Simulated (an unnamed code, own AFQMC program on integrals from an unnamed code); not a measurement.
# CH3Si (doublet): AFQMC on the coupled-cluster ladder at distance Si1–C2 = 5.068 Å, cc-pVDZ

How near does AFQMC come to the top of the ladder for CH3Si (doublet)?

The runs use the unnamed code, Gaussian basis, and an in-house AFQMC program on its integrals; all values are calculated; cc-pVDZ, frozen cores.

Plan: PBE (unrestricted); r2SCAN (unrestricted); PBE0 (unrestricted); B3LYP (unrestricted); wB97M-V (unrestricted); B2PLYP (unrestricted); CCSD(T) on UHF; Phaseless AFQMC, CISD trial on UHF; Phaseless AFQMC, CISD trial on ROHF; Phaseless AFQMC, single-determinant trial on ROHF.

2 further runs of the same task are left out: 1 for a known fault of the program, 1 that didn't finish.

## (1) The system

The geometry derives from a PBE0/def2-TZVP stationary point (not a proven minimum). One bond is set to the value named and the two fragments are kept rigid.

5 atoms, charge 0, spin multiplicity 2.

Atoms are counted from 1 here; the program's logs count them from 0.

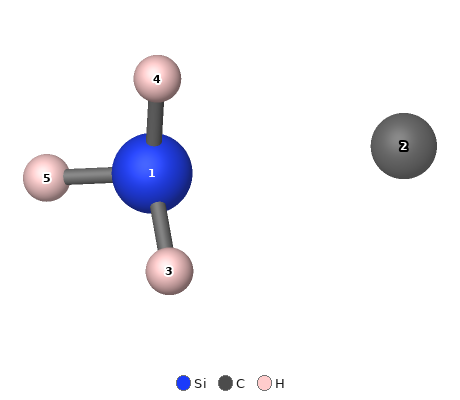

The structure; silicon blue, carbon dark grey, hydrogen pink; atoms are numbered from 1 in the order of the file.

## (2) PBE (unrestricted)

in.yaml reads:

```yaml
crystal:
  periodic: [false, false, false]
  atoms:
    - {symbol: Si, position_ang: [-0.015100, 0.000001, 1.377924]}
    - {symbol: C, position_ang: [0.055793, -0.000003, -3.689580]}
    - {symbol: H, position_ang: [0.618071, -1.216385, 1.955038]}
    - {symbol: H, position_ang: [0.618266, 1.216285, 1.955039]}
    - {symbol: H, position_ang: [-1.480435, 0.000118, 1.660431]}
basis:
  gaussian: {orbitals: cc-pVDZ}
magnetization: {spin_polarized: true, initial_magnetization: 1}
hamiltonian: {xc: {name: PBE}}
output: {orbitals: {seedname: orbitals}}
```

Command:

```bash
> dft run in.yaml --threads 1 --pin off --events-out ev --progress --plain --max-ram 1382MiB
```

The log of the run:

```text
Functional definition: PBE
  name "PBE"
  cite "Perdew, Burke & Ernzerhof, Phys. Rev. Lett. 77, 3865 (1996) doi:10.1103/PhysRevLett.77.3865"
  parent pbe
  parameter kappa = 0.804
  parameter beta = 0.06672455060314922
  exchange = pbe_x(kappa = kappa, mu = beta*pi^2/3)
  correlation = pbe_c(beta = beta)
592 factors; their error is unknown
mean field evaluation 1: about -8940.1025 eV, gradient 1.9e1 eV
mean field evaluation 2: about -8762.5868 eV, gradient 1.1e2 eV
mean field evaluation 4: about -8784.7045 eV, gradient 9.2e1 eV
mean field evaluation 8: about -8948.4881 eV, gradient 1.1e0 eV
mean field evaluation 16: about -8948.5127 eV, gradient 3.6e-1 eV
mean field evaluation 32: about -8948.5142 eV, gradient 3.3e-3 eV
mean field evaluation 64: about -8948.5133 eV, gradient 2.7e-3 eV
mean field evaluation 96: about -8948.1001 eV, gradient 3.5e-1 eV
mean field evaluation 128: about -8948.5136 eV, gradient 2.4e-2 eV
mean field evaluation 160: about -8948.1043 eV, gradient 1.9e-1 eV
mean field evaluation 192: about -8946.2181 eV, gradient 5.4e0 eV
mean field evaluation 224: about -8948.5138 eV, gradient 5.3e-3 eV
mean field -8948.51443642 eV, -328.8518400176 hartree, gradient 4.3e-6 eV, S^2 1.751909; 14 other end points of the search recorded, 0 dependent functions left out
reference -8948.51447220 eV, -328.8518413325 hartree; 12, 11 occupied and 35, 36 virtual orbitals, 592 factors
Total energy: -8948.51447220 eV, -328.8518413325 hartree
```

Wall time 23 s (1 thread of Arm Neoverse V2, shared host).

From the report: ⟨S²⟩ of the determinant 1.752 (pure doublet: 0.75). The determinant is far from a pure spin state, so its energy mixes those of several spin states (harmless only where they are near-degenerate, as at dissociation).

## (3) r2SCAN (unrestricted)

Edit in.yaml of step 2 so:

```diff
@@ -11,3 +11,2 @@
 magnetization: {spin_polarized: true, initial_magnetization: 1}
-hamiltonian: {xc: {name: PBE}}
-output: {orbitals: {seedname: orbitals}}
+hamiltonian: {xc: {name: r2SCAN}}
```

Launched as before.

The log of the run:

```text
Functional definition: r2SCAN
  name "r2SCAN"
  cite "Furness, Kaplan, Ning, Perdew & Sun, J. Phys. Chem. Lett. 11, 8208 (2020) doi:10.1021/acs.jpclett.0c02405"
  cite "Furness, Kaplan, Ning, Perdew & Sun, J. Phys. Chem. Lett. 11, 9248 (2020) doi:10.1021/acs.jpclett.0c03077"
  parent r2scan
  parameter k0 = 0.174
  parameter k1 = 0.065
  parameter a1 = 4.9479
  exchange = r2scan_x(k0 = k0, k1 = k1, a1 = a1)
  correlation = r2scan_c
592 factors; their error is unknown
mean field evaluation 1: about -8943.5916 eV, gradient 1.7e1 eV
mean field evaluation 2: about -8768.2714 eV, gradient 1.0e2 eV
mean field evaluation 4: about -8788.9264 eV, gradient 9.2e1 eV
mean field evaluation 8: about -8953.1284 eV, gradient 5.8e-3 eV
mean field evaluation 16: about -8953.1147 eV, gradient 2.1e-2 eV
mean field evaluation 32: about -8953.1145 eV, gradient 7.9e-4 eV
mean field evaluation 64: about -8953.1149 eV, gradient 2.2e-2 eV
mean field evaluation 96: about -8953.1147 eV, gradient 5.6e-6 eV
mean field evaluation 128: about -8952.1347 eV, gradient 7.0e0 eV
mean field evaluation 160: about -8953.1136 eV, gradient 2.2e-2 eV
mean field evaluation 192: about -8952.5482 eV, gradient 9.3e-6 eV
mean field evaluation 224: about -8953.1123 eV, gradient 3.5e-3 eV
mean field evaluation 256: about -8953.1145 eV, gradient 1.0e-4 eV
mean field evaluation 288: about -8952.1485 eV, gradient 7.0e0 eV
mean field evaluation 320: about -8952.5354 eV, gradient 1.3e-1 eV
mean field evaluation 352: about -8952.5481 eV, gradient 2.9e-2 eV
mean field evaluation 384: about -8953.1146 eV, gradient 1.8e-4 eV
mean field evaluation 416: about -8953.1152 eV, gradient 5.3e-2 eV
mean field evaluation 448: about -8953.1134 eV, gradient 3.9e-2 eV
mean field evaluation 480: about -8952.5480 eV, gradient 8.8e-3 eV
mean field -8953.11468355 eV, -329.0208959814 hartree, gradient 5.6e-6 eV, S^2 1.754861; 21 other end points of the search recorded, 0 dependent functions left out
reference -8953.11469505 eV, -329.0208964039 hartree; 12, 11 occupied and 35, 36 virtual orbitals, 592 factors
Total energy: -8953.11469505 eV, -329.0208964039 hartree
```

Wall time 2.2 min (1 thread of Arm Neoverse V2, shared host).

From the report: ⟨S²⟩ of the determinant 1.755 (pure doublet: 0.75). The determinant is far from a pure spin state, so its energy mixes those of several spin states (harmless only where they are near-degenerate, as at dissociation).

## (4) PBE0 (unrestricted)

Edit in.yaml of step 3 so:

```diff
@@ -11,2 +11,3 @@
 magnetization: {spin_polarized: true, initial_magnetization: 1}
-hamiltonian: {xc: {name: r2SCAN}}
+hamiltonian: {xc: {name: PBE0}}
+output: {orbitals: {seedname: orbitals}}
```

Launched as before.

The log of the run:

```text
Functional definition: PBE0
  name "PBE0"
  cite "Adamo & Barone, J. Chem. Phys. 110, 6158 (1999) doi:10.1063/1.478522"
  cite "Perdew, Burke & Ernzerhof, Phys. Rev. Lett. 77, 3865 (1996) doi:10.1103/PhysRevLett.77.3865"
  parent pbe
  parameter a = 0.25
  parameter kappa = 0.804
  parameter beta = 0.06672455060314922
  exchange = (1 - a)*pbe_x(kappa = kappa, mu = beta*pi^2/3) + a*exact_x
  correlation = pbe_c(beta = beta)
444 factors; integrals over basis functions are off by at most 1.2e-3 eV
mean field evaluation 1: about -8940.1657 eV, gradient 1.6e1 eV
mean field evaluation 2: about -8767.3615 eV, gradient 1.0e2 eV
mean field evaluation 4: about -8940.4906 eV, gradient 1.3e1 eV
mean field evaluation 8: about -8941.6798 eV, gradient 1.9e1 eV
mean field evaluation 16: about -8949.7291 eV, gradient 1.3e-2 eV
mean field evaluation 32: about -8949.3378 eV, gradient 6.1e0 eV
mean field evaluation 64: about -8949.2838 eV, gradient 5.8e-3 eV
mean field evaluation 96: about -8949.2802 eV, gradient 2.2e-2 eV
mean field evaluation 128: about -8949.7285 eV, gradient 3.1e-2 eV
mean field -8949.72913408 eV, -328.8964793331 hartree, gradient 2.1e-6 eV, S^2 1.751890; 9 other end points of the search recorded, 0 dependent functions left out
reference -8949.72916132 eV, -328.8964803341 hartree; 12, 11 occupied and 35, 36 virtual orbitals, 444 factors
Total energy: -8949.72916132 eV, -328.8964803341 hartree
```

It took 13 s on 1 thread of Arm Neoverse V2, shared host.

From the report: ⟨S²⟩ of the determinant 1.752 (pure doublet: 0.75). The determinant is far from a pure spin state, so its energy mixes those of several spin states (harmless only where they are near-degenerate, as at dissociation).

## (5) B3LYP (unrestricted)

Edit in.yaml of step 4 so:

```diff
@@ -11,3 +11,2 @@
 magnetization: {spin_polarized: true, initial_magnetization: 1}
-hamiltonian: {xc: {name: PBE0}}
-output: {orbitals: {seedname: orbitals}}
+hamiltonian: {xc: {name: B3LYP}}
```

Launched as before.

The log of the run:

```text
Functional definition: B3LYP
  name "B3LYP"
  cite "Stephens, Devlin, Chabalowski & Frisch, J. Phys. Chem. 98, 11623 (1994) doi:10.1021/j100096a001"
  cite "Becke, Phys. Rev. A 38, 3098 (1988) doi:10.1103/PhysRevA.38.3098"
  cite "Lee, Yang & Parr, Phys. Rev. B 37, 785 (1988) doi:10.1103/PhysRevB.37.785"
  cite "Vosko, Wilk & Nusair, Can. J. Phys. 58, 1200 (1980) doi:10.1139/p80-159"
  parameter a0 = 0.2
  parameter ax = 0.72
  parameter ac = 0.81
  exchange = (1 - a0 - ax)*slater_x + ax*b88_x + a0*exact_x
  correlation = (1 - ac)*vwn_rpa_c + ac*lyp_c
444 factors; integrals over basis functions are off by at most 1.2e-3 eV
mean field evaluation 1: about -8946.0927 eV, gradient 1.7e1 eV
mean field evaluation 2: about -8772.7032 eV, gradient 1.0e2 eV
mean field evaluation 4: about -8945.4271 eV, gradient 1.4e1 eV
mean field evaluation 8: about -8955.2673 eV, gradient 2.7e-1 eV
mean field evaluation 16: about -8955.2687 eV, gradient 2.0e-4 eV
mean field evaluation 32: about -8955.2687 eV, gradient 1.7e-2 eV
mean field evaluation 64: about -8954.6300 eV, gradient 5.1e0 eV
mean field evaluation 96: about -8955.2686 eV, gradient 4.0e-3 eV
mean field evaluation 128: about -8954.8474 eV, gradient 2.0e-2 eV
mean field -8955.26868706 eV, -329.1000541502 hartree, gradient 6.4e-6 eV, S^2 1.749541; 9 other end points of the search recorded, 0 dependent functions left out
reference -8955.26893718 eV, -329.1000633421 hartree; 12, 11 occupied and 35, 36 virtual orbitals, 444 factors
Total energy: -8955.26893718 eV, -329.1000633421 hartree
```

Wall time 12 s (1 thread of Arm Neoverse V2, shared host).

From the report: ⟨S²⟩ of the determinant 1.750 (pure doublet: 0.75). The determinant is far from a pure spin state, so its energy mixes those of several spin states (harmless only where they are near-degenerate, as at dissociation).

## (6) wB97M-V (unrestricted)

Edit in.yaml of step 5 so:

```diff
@@ -11,2 +11,3 @@
 magnetization: {spin_polarized: true, initial_magnetization: 1}
-hamiltonian: {xc: {name: B3LYP}}
+hamiltonian: {xc: {name: wB97M-V}}
+output: {orbitals: {seedname: orbitals}}
```

Launched as before.

The log of the run:

```text
Functional definition: wB97M-V
  name "wB97M-V"
  cite "Mardirossian & Head-Gordon, J. Chem. Phys. 144, 214110 (2016) doi:10.1063/1.4952647"
  cite "Becke, J. Chem. Phys. 107, 8554 (1997) doi:10.1063/1.475007"
  cite "Vydrov & Van Voorhis, J. Chem. Phys. 133, 244103 (2010) doi:10.1063/1.3521275"
  # Of w^i u^j: cxij and so on, Table III.
  parameter omega = 0.3/bohr
  parameter cx = 0.15
  parameter cx01 = 1.007
  parameter cx10 = 0.259
  parameter css00 = 0.443
  parameter css04 = -1.437
  parameter css10 = -4.535
  parameter css20 = -3.390
  parameter css43 = 4.278
  parameter cos00 = 1.000
  parameter cos10 = 1.358
  parameter cos20 = 2.924
  parameter cos21 = -8.812
  parameter cos60 = -1.390
  parameter cos61 = 9.142
  parameter b = 6.0
  parameter c = 0.01
  gx(w, u) = 1 - cx + cx01*u + cx10*w
  gss(w, u) = css00 + css04*u^4 + css10*w + css20*w^2 + css43*w^4*u^3
  gos(w, u) = cos00 + cos10*w + (cos20 + cos21*u)*w^2 + (cos60 + cos61*u)*w^6
  exchange = spin_sum(e_x_unif_sr(omega)*gx(b97_w, b97_u_x)) + cx*exact_x_sr(omega) + exact_x_lr(omega)
  correlation = spin_sum(e_c_pw_mod_same_spin*gss(b97_w, b97_u_same))
      + integral(e_c_pw_mod_opposite_spin*gos(b97_w_opposite, b97_u_opposite)) + vv10(b, c)
444 factors; integrals over basis functions are off by at most 1.2e-3 eV
162 factors; integrals over basis functions are off by at most 5.4e-5 eV
mean field evaluation 1: about -8944.2289 eV, gradient 1.4e1 eV
mean field evaluation 2: about -8775.3074 eV, gradient 1.0e2 eV
mean field evaluation 4: about -8943.5843 eV, gradient 2.1e1 eV
mean field evaluation 8: about -8953.1335 eV, gradient 4.8e-1 eV
mean field evaluation 16: about -8953.1377 eV, gradient 2.1e-5 eV
mean field evaluation 32: about -8953.1377 eV, gradient 5.5e-4 eV
mean field evaluation 64: about -8952.4402 eV, gradient 9.4e-5 eV
mean field evaluation 96: about -8953.1377 eV, gradient 1.6e-2 eV
mean field evaluation 128: about -8952.4347 eV, gradient 1.4e-2 eV
mean field -8953.13773812 eV, -329.0217432212 hartree, gradient 3.1e-6 eV, S^2 1.749624; 9 other end points of the search recorded, 0 dependent functions left out
reference -8953.13777856 eV, -329.0217447073 hartree; 12, 11 occupied and 35, 36 virtual orbitals, 444 factors
Total energy: -8953.13777856 eV, -329.0217447073 hartree
```

Run time: 68 s. Hardware: 1 thread of Arm Neoverse V2, shared host.

From the report: ⟨S²⟩ of the determinant 1.750 (pure doublet: 0.75). The determinant is far from a pure spin state, so its energy mixes those of several spin states (harmless only where they are near-degenerate, as at dissociation).

## (7) B2PLYP (unrestricted)

Edit in.yaml of step 6 so:

```diff
@@ -11,3 +11,3 @@
 magnetization: {spin_polarized: true, initial_magnetization: 1}
-hamiltonian: {xc: {name: wB97M-V}}
-output: {orbitals: {seedname: orbitals}}
+hamiltonian: {xc: {name: B2PLYP}}
+correlation: {electrons: outside_noble_gas}
```

The command is unchanged.

The log of the run:

```text
Functional definition: B2PLYP
  name "B2PLYP"
  cite "Grimme, J. Chem. Phys. 124, 034108 (2006) doi:10.1063/1.2148954"
  cite "Becke, Phys. Rev. A 38, 3098 (1988) doi:10.1103/PhysRevA.38.3098"
  cite "Lee, Yang & Parr, Phys. Rev. B 37, 785 (1988) doi:10.1103/PhysRevB.37.785"
  parameter a = 0.53
  parameter c = 0.27
  exchange = (1 - a)*b88_x + a*exact_x
  correlation = (1 - c)*lyp_c + c*(mp2_os + mp2_ss)
444 factors; integrals over basis functions are off by at most 1.2e-3 eV
mean field evaluation 1: about -8938.9859 eV, gradient 1.5e1 eV
mean field evaluation 2: about -8939.0010 eV, gradient 1.5e1 eV
mean field evaluation 4: about -8936.4855 eV, gradient 2.5e1 eV
mean field evaluation 8: about -8948.6213 eV, gradient 2.7e-1 eV
mean field evaluation 16: about -8948.6316 eV, gradient 3.1e-4 eV
mean field evaluation 32: about -8948.5634 eV, gradient 1.5e0 eV
mean field evaluation 64: about -8948.1541 eV, gradient 2.8e-3 eV
mean field evaluation 96: about -8948.1464 eV, gradient 8.6e-3 eV
mean field evaluation 128: about -8948.6315 eV, gradient 2.9e-3 eV
mean field evaluation 160: about -8948.6311 eV, gradient 2.3e-2 eV
mean field evaluation 192: about -8948.1509 eV, gradient 3.8e-2 eV
mean field -8948.63156217 eV, -328.8561443093 hartree, gradient 1.5e-10 eV, S^2 1.753936; 10 other end points of the search recorded, 0 dependent functions left out
6 core orbitals not correlated: weight in the atoms' cores, before any rotation towards them, 1.000 or more for the frozen orbitals, at most 0.000 for the correlated occupied ones
reference -8948.63172204 eV, -328.8561501847 hartree; 6, 5 occupied and 35, 36 virtual orbitals, 444 factors
second order -4.96775372 eV of doubles, -0.00000000 eV of singles
Total energy: -8949.97301555 eV, -328.9054418118 hartree
```

Run time: 23 s. Hardware: 1 thread of Arm Neoverse V2, shared host.

From the report: ⟨S²⟩ of the determinant 1.754 (pure doublet: 0.75). The determinant is far from a pure spin state, so its energy mixes those of several spin states (harmless only where they are near-degenerate, as at dissociation).

(Part 1 of 2 ends here.)
